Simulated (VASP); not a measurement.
# Gap, carriers and strain in GaAs

The runs below take GaAs at its given cell and follow the band edges through several levels. The start is a cell from a database of measured crystal structures.

Main program and level: VASP 6.6.1; PBEsol; plane waves and PAW (Ga_d, As), in the first sound run; inputs show where later runs differ.

**What experiment says.**

For GaAs, zincblende (commercial semi-insulating (001) wafer, relaxed), “Investigation of Radiation Effect on Structural and Optical Properties of GaAs under High-Energy Electron Irradiation” (2022, pmc:9457441) gives, by high-resolution XRD, reciprocal space mapping: lattice constant a (cubic a from (004) reciprocal space maps; peak position was aligned …) 5.653 Å [Peak position aligned to 66.049 deg for all samples, so the value is effectively fixed by …].

“Evidence of valence band perturbations in GaAsN/GaAs(001): A combined variable-angle spectroscopic ellipsometry and modulated photoreflectance investigation” (2008, arxiv:0805.2212) reports for GaAs, zincblende, by variable-angle spectroscopic ellipsometry, parametric critical-point fit (semi-insulating GaAs(001) reference substrate with native oxide, 300 K): band gap (direct gap E0 at Gamma from ellipsometry) 1.412 ± 0.01 eV.

### 1. Set-up

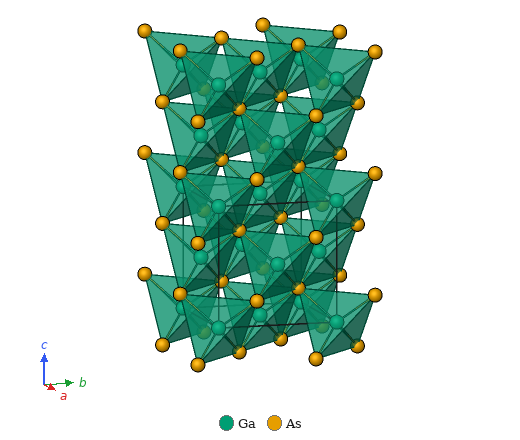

The starting structure, seen slightly off an axis (gallium teal, arsenic orange). 1×1×2 cells are drawn. This picture shows the conventional cell, with its axes. Some periodic images of atoms are drawn too.

Structure file:

```
Ga As
1.0
     0.00000    2.82685    2.82685
     2.82685    0.00000    2.82685
     2.82685    2.82685    0.00000
Ga As
1 1
Cartesian
  0.0000 0.0000 0.0000
  4.2403 4.2403 4.2403
```

### 2. Relaxation of the atoms

The cell is kept as given; the atoms are relaxed first, so that no residual force shifts the band edges.

INCAR

```
SYSTEM = GaAs
PREC = Accurate
ENCUT = 400
EDIFF = 1E-06
NELM = 100
ISMEAR = 0
SIGMA = 0.02
LREAL = .FALSE.
ALGO = Normal
GGA = PS
NBANDS = 15
LORBIT = 11
LWAVE = .FALSE.
LCHARG = .FALSE.
KPAR = 4
IBRION = 2
NSW = 40
ISIF = 2
EDIFFG = -0.005
```

POSCAR

```
GaAs
1.0
    0.0000000000      2.8268500000      2.8268500000
    2.8268500000      0.0000000000      2.8268500000
    2.8268500000      2.8268500000      0.0000000000
Ga As
1 1
Direct
    0.0000000000      0.0000000000      0.0000000000
    0.7500000000      0.7500000000      0.7500000000
```

KPOINTS

```
Automatic mesh
0
Gamma
8 8 8
0 0 0
```

The projector-augmented-wave data sets are Ga_d and As (PBE family, release 64).

Run with:

```sh
$ mpirun -np 4 vasp_std
```

The log of the run:

```text
[banner, memory and clock lines left out]
running    4 mpi-ranks, on    1 nodes
 distrk:  each k-point on    1 cores,    4 groups
 distr:  one band on    1 cores,    1 groups

 POSCAR found type information on POSCAR GaAs
 POSCAR found :  2 types and       2 ions
|                                                                             |
|               ----> ADVICE to this user running VASP <----                  |
|                                                                             |
|     You enforced a specific xc type in the INCAR file but a different       |
|     [... a line on the potential file left out ...]
|     I HOPE YOU KNOW WHAT YOU ARE DOING!                                     |
|                                                                             |

 LDA part: xc-table for (Slater+PW92), standard interpolation
 POSCAR, INCAR and KPOINTS ok, starting setup
 FFT: planning ... GRIDC
 FFT: planning ... GRID_SOFT
 FFT: planning ... GRID
 WAVECAR not read
 entering main loop
       N       E                     dE             d eps       ncg     rms          rms(c)
DAV:   1     0.713506454544E+02    0.71351E+02   -0.78971E+03   894   0.143E+03
DAV:   2    -0.390762460726E+01   -0.75258E+02   -0.72284E+02   975   0.272E+02
DAV:   3    -0.920804633631E+01   -0.53004E+01   -0.52848E+01  1052   0.628E+01
DAV:   4    -0.928494594592E+01   -0.76900E-01   -0.76892E-01  1050   0.860E+00
DAV:   5    -0.928601005328E+01   -0.10641E-02   -0.10641E-02  1129   0.865E-01    0.294E+00
DAV:   6    -0.911861396157E+01    0.16740E+00   -0.23901E-01  1345   0.971E+00    0.174E+00
DAV:   7    -0.908686084871E+01    0.31753E-01   -0.60703E-02  1324   0.214E+00    0.540E-01
DAV:   8    -0.908502147408E+01    0.18394E-02   -0.93654E-03  1073   0.116E+00    0.102E-01
DAV:   9    -0.908518397594E+01   -0.16250E-03   -0.70415E-04  1143   0.343E-01    0.430E-02
DAV:  10    -0.908521452669E+01   -0.30551E-04   -0.50856E-05  1220   0.720E-02    0.231E-02
DAV:  11    -0.908523525839E+01   -0.20732E-04   -0.24374E-05   996   0.513E-02    0.237E-03
DAV:  12    -0.908523528435E+01   -0.25955E-07   -0.76184E-07   876   0.141E-02
   1 F= -.90852353E+01 E0= -.90852353E+01  d E =-.908524E+01
 curvature:   0.00 expect dE= 0.000E+00 dE for cont linesearch  0.000E+00
 trial: gam= 0.00000 g(F)=  0.111E-46 g(S)=  0.000E+00 ort = 0.000E+00 (trialstep = 0.100E+01)
 search vector abs. value=  0.100E-09
 reached required accuracy - stopping structural energy minimisation
```

Run time: 9.6 s. Hardware: 4 MPI ranks of AMD EPYC 7R43, shared host; peak memory 0.52 GiB.

The logs omit lines about the potential files and the build; timing stands in the text.

Parts of OUTCAR (step 2):

```text
ion  position               nearest neighbor table
   1  0.000  0.000  0.000-   2 2.45   2 2.45   2 2.45   2 2.45
   2  0.750  0.750  0.750-   1 2.45   1 2.45   1 2.45   1 2.45

  LATTYP: Found a face centered cubic cell.
 ALAT       =     5.6537000000

 Subroutine GETGRP returns: Found 24 space group operations
 (whereof 24 operations were pure point group operations)

The static configuration has the point symmetry T_d .

 Found     29 irreducible k-points:

   k-points           NKPTS =     29   k-points in BZ     NKDIM =     29   number of bands    NBANDS=     15

   dimension x,y,z NGX =    28 NGY =   28 NGZ =   28
   dimension x,y,z NGXF=    56 NGYF=   56 NGZF=   56

   ENCUT  =  400.0 eV  29.40 Ry    5.42 a.u.   6.52  6.52  6.52*2*pi/ulx,y,z

   NELECT =      18.0000    total number of electrons

 k-points in reciprocal lattice and weights: Automatic mesh
   0.00000000  0.00000000  0.00000000       0.002
   0.12500000  0.00000000  0.00000000       0.016
   0.25000000  0.00000000  0.00000000       0.016
   0.37500000  0.00000000  0.00000000       0.016
   0.50000000  0.00000000  0.00000000       0.008
   0.12500000  0.12500000  0.00000000       0.012
   0.25000000  0.12500000  0.00000000       0.047
   0.37500000  0.12500000  0.00000000       0.047
   0.50000000  0.12500000  0.00000000       0.047
[...]
-0.37500000  0.50000000  0.12500000       0.023
  -0.25000000  0.50000000  0.25000000       0.012

 average (electrostatic) potential at core
       1 -66.2252       2 -50.2124

 E-fermi :   3.9334

 k-point     1 :       0.0000    0.0000    0.0000
  band No.  band energies     occupation
    ...
      5     -10.8902      2.00000
      6      -8.9477      2.00000
      7       3.8054      2.00000
      8       3.8054      2.00000
      9       3.8054      2.00000
     10       4.2596      0.00000
     11       7.4933      0.00000
     12       7.4933      0.00000
     13       7.4933      0.00000
     14      11.1942      0.00000
    ...

 k-point     2 :       0.1250    0.0000    0.0000
  band No.  band energies     occupation
    ...
      5     -10.8900      2.00000
      6      -8.7640      2.00000
      7       1.8169      2.00000
      8       3.5667      2.00000
      9       3.5667      2.00000
     10       5.3481      0.00000
     11       7.8433      0.00000
     12       7.8433      0.00000
     13       7.9374      0.00000
     14      12.1546      0.00000
    ...

 k-point     3 :       0.2500    0.0000    0.0000
  band No.  band energies     occupation
    ...
      5     -10.8895      2.00000
      6      -8.2509      2.00000
      7      -0.3641      2.00000
      8       3.1216      2.00000
      9       3.1216      2.00000
     10       5.1906      0.00000
     11       8.3595      0.00000
     12       8.3595      0.00000
     13       9.6816      0.00000
     14      12.5901      0.00000
    ...

  Total        0.0358709      0.0358709      0.0358709     -0.0000000      0.0000000      0.0000000
  in kB        1.2720803      1.2720803      1.2720803     -0.0000000      0.0000000      0.0000000
  external PRESSURE =       1.2720803 kB  Pullay stress =       0.0000000 kB

  energy-cutoff  :      400.00
  volume of cell :       45.18
      direct lattice vectors                 reciprocal lattice vectors
     0.000000000  2.826850000  2.826850000    -0.176875321  0.176875321  0.176875321
     2.826850000  0.000000000  2.826850000     0.176875321 -0.176875321  0.176875321
     2.826850000  2.826850000  0.000000000     0.176875321  0.176875321 -0.176875321

 POSITION                                       TOTAL-FORCE (eV/Angst)
 -----------------------------------------------------------------------------------
      0.00000      0.00000      0.00000        -0.000000      0.000000     -0.000000
      4.24027      4.24027      4.24027         0.000000     -0.000000      0.000000
 -----------------------------------------------------------------------------------
    total drift:                               -0.000001     -0.000001     -0.000001

  FREE ENERGIE OF THE ION-ELECTRON SYSTEM (eV)
  ---------------------------------------------------
  free  energy   TOTEN  =        -9.0852352843 eV

  energy  without entropy=       -9.0852352843  energy(sigma->0) =       -9.08523528

 reached required accuracy - stopping structural energy minimisation

 total charge
# of ion       s       p       d       tot
------------------------------------------
    1        0.883   0.804   9.994  11.681
    2        1.212   1.591   0.031   2.834
--------------------------------------------------
tot          2.095   2.395  10.026  14.515

[... 3 further parts left out ...]
```

CONTCAR:

```
GaAs
   1.00000000000000
     0.0000000000000000    2.8268499999999999    2.8268499999999999
     2.8268499999999999    0.0000000000000000    2.8268499999999999
     2.8268499999999999    2.8268499999999999    0.0000000000000000
  Ga              As
     1     1
Direct
     0.0000000000000000    0.0000000000000000    0.0000000000000000
     0.7500000000000000    0.7500000000000000    0.7500000000000000
```

The gap is read on the k-mesh alone, so it is an upper bound where the band edges lie off the mesh. The PAW data sets were made with PBE, which is usual practice but a small mismatch for other functionals. The run keeps the 24 symmetry operations of its start, so it cannot find a distortion of lower symmetry.

The forces vanish from the start, and no atom moves.

This step gave:

```
SCF cycles                     : 12
electrons                      : 18
bands                          : 15
irreducible k-points           : 29
symmetry operations            : 24
free energy (TOTEN)            : -9.085 eV
Fermi energy                   : 3.933 eV
pressure                       : 0.1272 GPa
metallic                       : no
valence top at k               : 0, 0, 0
conduction bottom at k         : 0, 0, 0
least direct gap at k          : 0, 0, 0
gap on the k-mesh              : 0.4542 eV
least direct gap on the k-mesh : 0.4542 eV
```

### 3. Bands on a dense mesh

A dense even mesh and a path are solved together, since either alone can miss a band edge.

INCAR, as its differences from that of step 2:

```diff
@@ -10,3 +10,3 @@
 GGA = PS
-NBANDS = 15
+NBANDS = 21
 LORBIT = 11
@@ -15,5 +15,2 @@
 KPAR = 4
-IBRION = 2
-NSW = 40
 ISIF = 2
-EDIFFG = -0.005
```

POSCAR is that of step 2.

KPOINTS

```
Automatic mesh
0
Gamma
12 12 12
0 0 0
```

KPOINTS_OPT

```
Line mode
24
Line-mode
Reciprocal
  0.00000000   0.00000000   0.00000000 GAMMA
  0.50000000   0.00000000   0.50000000 X

  0.50000000   0.00000000   0.50000000 X
  0.50000000   0.25000000   0.75000000 W

  0.50000000   0.25000000   0.75000000 W
  0.37500000   0.37500000   0.75000000 K

  0.37500000   0.37500000   0.75000000 K
  0.00000000   0.00000000   0.00000000 GAMMA

  0.00000000   0.00000000   0.00000000 GAMMA
  0.50000000   0.50000000   0.50000000 L

  0.50000000   0.50000000   0.50000000 L
  0.62500000   0.25000000   0.62500000 U

  0.62500000   0.25000000   0.62500000 U
  0.50000000   0.25000000   0.75000000 W

  0.50000000   0.25000000   0.75000000 W
  0.50000000   0.50000000   0.50000000 L

  0.50000000   0.50000000   0.50000000 L
  0.37500000   0.37500000   0.75000000 K

  0.62500000   0.25000000   0.62500000 U
  0.50000000   0.00000000   0.50000000 X
```

Run with:

```sh
$ mpirun -np 4 vasp_std
```

The log of the run:

```text
[banner, memory and clock lines left out]
running    4 mpi-ranks, on    1 nodes
 distrk:  each k-point on    1 cores,    4 groups
 distr:  one band on    1 cores,    1 groups

 POSCAR found type information on POSCAR GaAs
 POSCAR found :  2 types and       2 ions
 [... a notice as in an earlier step ...]

 LDA part: xc-table for (Slater+PW92), standard interpolation
 POSCAR, INCAR and KPOINTS ok, starting setup
 FFT: planning ... GRIDC
 FFT: planning ... GRID_SOFT
 FFT: planning ... GRID
 WAVECAR not read
 entering main loop
       N       E                     dE             d eps       ncg     rms          rms(c)
DAV:   1     0.945177046702E+02    0.94518E+02   -0.71672E+03  3342   0.999E+02
DAV:   2     0.354735363752E+00   -0.94163E+02   -0.87375E+02  3208   0.279E+02
DAV:   3    -0.911778771470E+01   -0.94725E+01   -0.93938E+01  3633   0.615E+01
DAV:   4    -0.928793158213E+01   -0.17014E+00   -0.17008E+00  3538   0.874E+00
DAV:   5    -0.928963300998E+01   -0.17014E-02   -0.17013E-02  3529   0.866E-01    0.294E+00
DAV:   6    -0.912334609041E+01    0.16629E+00   -0.16377E-01  4451   0.692E+00    0.174E+00
DAV:   7    -0.909191384382E+01    0.31432E-01   -0.49726E-02  4048   0.153E+00    0.538E-01
DAV:   8    -0.909011228378E+01    0.18016E-02   -0.80747E-03  3498   0.817E-01    0.111E-01
DAV:   9    -0.909028115257E+01   -0.16887E-03   -0.69400E-04  3648   0.249E-01    0.468E-02
DAV:  10    -0.909030847369E+01   -0.27321E-04   -0.40566E-05  3879   0.482E-02    0.253E-02
DAV:  11    -0.909032965974E+01   -0.21186E-04   -0.19720E-05  3345   0.350E-02    0.307E-03
DAV:  12    -0.909032964208E+01    0.17657E-07   -0.61147E-07  3034   0.832E-03
   1 F= -.90903296E+01 E0= -.90903296E+01  d E =-.600174E-13
 Start KPOINTS_OPT (optional k-point list driver)
k-point batch [1-72\240]
       N       E                     dE             ncg
DAV:   1    -0.133686355198E+04   -0.37225E+05     3342
DAV:   2    -0.812746358589E+04   -0.67906E+04     3233
DAV:   3    -0.880718262350E+04   -0.67972E+03     3754
DAV:   4    -0.881881750395E+04   -0.11635E+02     3622
DAV:   5    -0.881893165675E+04   -0.11415E+00     3617
DAV:   6    -0.881893511397E+04   -0.34572E-02     4166
DAV:   7    -0.881893516300E+04   -0.49031E-04     3527
DAV:   8    -0.881893516460E+04   -0.16005E-05     2920
DAV:   9    -0.881893516480E+04   -0.20105E-06     2283
[...]
k-point batch [217-240\240]
       N       E                     dE             ncg
DAV:   1     0.253810725760E+05   -0.14539E+05     1115
DAV:   2     0.230359980649E+05   -0.23451E+04     1071
DAV:   3     0.228025608530E+05   -0.23344E+03     1284
DAV:   4     0.227986404794E+05   -0.39204E+01     1226
DAV:   5     0.227986051021E+05   -0.35377E-01     1197
DAV:   6     0.227986040603E+05   -0.10418E-02     1358
DAV:   7     0.227986040467E+05   -0.13572E-04     1190
DAV:   8     0.227986040462E+05   -0.50492E-06     1045
```

The job ended after 58 s (4 MPI ranks; peak memory 0.71 GiB).

Parts of OUTCAR (step 3):

```text
The static configuration has the point symmetry T_d .

 Found     72 irreducible k-points:

   k-points           NKPTS =     72   k-points in BZ     NKDIM =     72   number of bands    NBANDS=     21

   NELECT =      18.0000    total number of electrons

 E-fermi :   3.8914

 k-point     1 :       0.0000    0.0000    0.0000
  band No.  band energies     occupation
    ...
      5     -10.8888      2.00000
      6      -8.9500      2.00000
      7       3.8028      2.00000
      8       3.8029      2.00000
      9       3.8029      2.00000
     10       4.2581      0.00000
     11       7.4928      0.00000
     12       7.4928      0.00000
     13       7.4928      0.00000
     14      11.1930      0.00000
    ...

 k-point     2 :       0.0833    0.0000    0.0000
  band No.  band energies     occupation
    ...
      5     -10.8887      2.00000
      6      -8.8676      2.00000
      7       2.5668      2.00000
      8       3.6881      2.00000
      9       3.6881      2.00000
     10       5.1175      0.00000
     11       7.6376      0.00000
     12       7.6628      0.00000
     13       7.6628      0.00000
     14      11.6732      0.00000
    ...

  Total        0.0428974      0.0428974      0.0428974     -0.0000000     -0.0000000     -0.0000000
  in kB        1.5212591      1.5212591      1.5212591     -0.0000000     -0.0000000     -0.0000000
  external PRESSURE =       1.5212591 kB  Pullay stress =       0.0000000 kB

 POSITION                                       TOTAL-FORCE (eV/Angst)
 -----------------------------------------------------------------------------------
      0.00000      0.00000      0.00000         0.000000      0.000000      0.000000
      4.24027      4.24027      4.24027        -0.000000     -0.000000     -0.000000
 -----------------------------------------------------------------------------------
    total drift:                               -0.000001     -0.000001     -0.000001

  FREE ENERGIE OF THE ION-ELECTRON SYSTEM (eV)
  ---------------------------------------------------
  free  energy   TOTEN  =        -9.0903296421 eV

  energy  without entropy=       -9.0903296421  energy(sigma->0) =       -9.09032964

 total charge
# of ion       s       p       d       tot
------------------------------------------
    1        0.884   0.803   9.994  11.682
    2        1.213   1.589   0.031   2.834
--------------------------------------------------
tot          2.097   2.392  10.025  14.515

[... 6 parts as in an earlier step ...]

[... 6 further parts left out ...]
```

This step gave:

```yaml
bands: 21
irreducible_k_points: 72
free_energy_toten: -9.090 eV
fermi_energy: 3.891 eV
pressure: 0.1521 GPa
least_gap_on_mesh_and_path: 0.4552 eV
least_direct_gap_on_mesh_and_path: 0.4552 eV
```

The electronic bands at the labelled points (eV, zero at the valence-band top; v1 is the highest filled band, c1 the lowest empty one):

| point | v3 | v2 | v1 | c1 | c2 | c3 | c4 |
| --- | --- | --- | --- | --- | --- | --- | --- |
| Γ | 0.00 | 0.00 | 0.00 | 0.46 | 3.69 | 3.69 | 3.69 |
| X | -6.85 | -2.70 | -2.70 | 1.35 | 1.57 | 10.13 | 10.13 |
| W | -6.66 | -3.58 | -3.38 | 4.59 | 4.63 | 5.34 | 5.94 |
| K | -6.66 | -3.90 | -2.28 | 1.87 | 4.57 | 7.88 | 8.02 |
| Γ | 0.00 | 0.00 | 0.00 | 0.46 | 3.69 | 3.69 | 3.69 |
| L | -6.68 | -1.15 | -1.15 | 0.93 | 4.58 | 4.58 | 7.58 |
| U | -6.66 | -3.90 | -2.28 | 1.87 | 4.57 | 7.88 | 8.02 |
| W | -6.66 | -3.58 | -3.38 | 4.59 | 4.63 | 5.34 | 5.94 |
| L | -6.68 | -1.15 | -1.15 | 0.93 | 4.58 | 4.58 | 7.58 |
| K | -6.66 | -3.90 | -2.28 | 1.87 | 4.57 | 7.88 | 8.02 |
| jump to U | -6.66 | -3.90 | -2.28 | 1.87 | 4.57 | 7.88 | 8.02 |
| X | -6.85 | -2.70 | -2.70 | 1.35 | 1.57 | 10.13 | 10.13 |

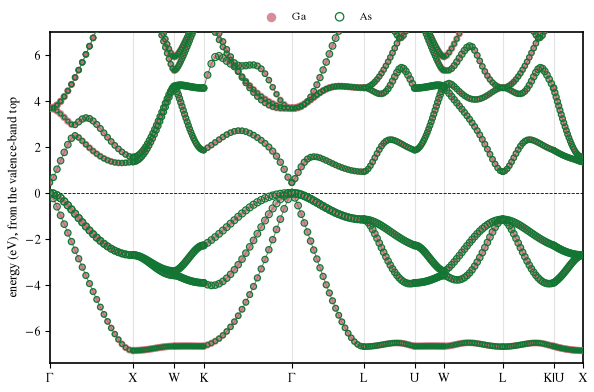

Electronic bands along the path; dots are coloured as in the legend, and their area grows with the weight.

On this path the gap is direct, 0.46 eV, with the valence top at Γ and the conduction bottom at Γ.

[end of part 1 of 7]

[Lines on the potential files, build, host, timing and source positions are cut from VASP's logs without a mark.]

[Logs are printed without paths, hosts, clocks, repeated set-up lines and the standing remarks that a program may print on its own settings, such as how far it seeks lower states.]

[Hosts, paths, dates, database ids (printed as entryN), source tags and the programs' standing remarks are cut or masked in the printed files.]

[In band tables of VASP the shares of atoms and orbitals are scaled to a sum of 1 inside the atoms' spheres.]
